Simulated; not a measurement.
# Co: which moments are parallel?

Co (space group P3̄m1, No. 164). Collinear spins, PBEsol. Red arrows stand for moments up, blue ones for moments down; the arrows' direction in space is only a way to draw them. Thin lines mark a cell that repeats in the calculation.

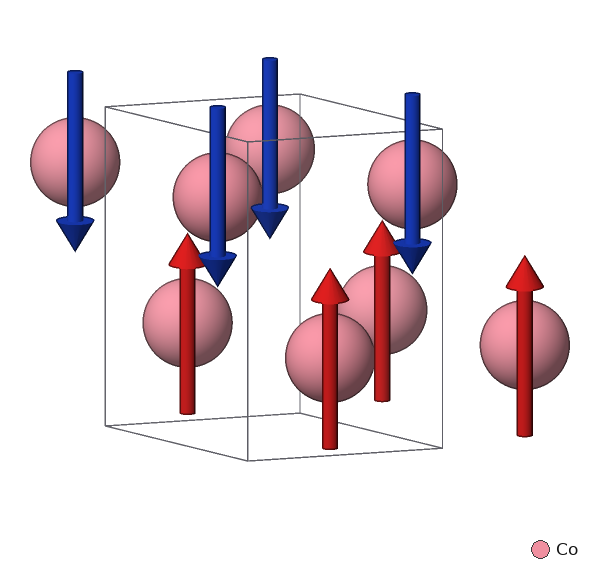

The Co atoms carry 0.69 μB each, as the program attributes them to the atoms. Counted once each, as many moments point up as down, so the order is antiferromagnetic; the picture shows some atoms more than once. Seen from any one Co atom, all three Co at 2.42 Å are antiparallel; all six Co at 2.49 Å are parallel; all three Co at 2.55 Å are antiparallel. Whether this order is the lowest in energy takes runs of other orders to tell.

The underlying crystal structure is not the ambient form of Co, or its cell was measured under non-ambient conditions.

Measured cost: 17 s on 4 threads of Arm Neoverse V2, shared host (SCF, PBEsol, spin-polarised, Co, 2 atoms, k-mesh 18×18×10, cutoff 420 eV).
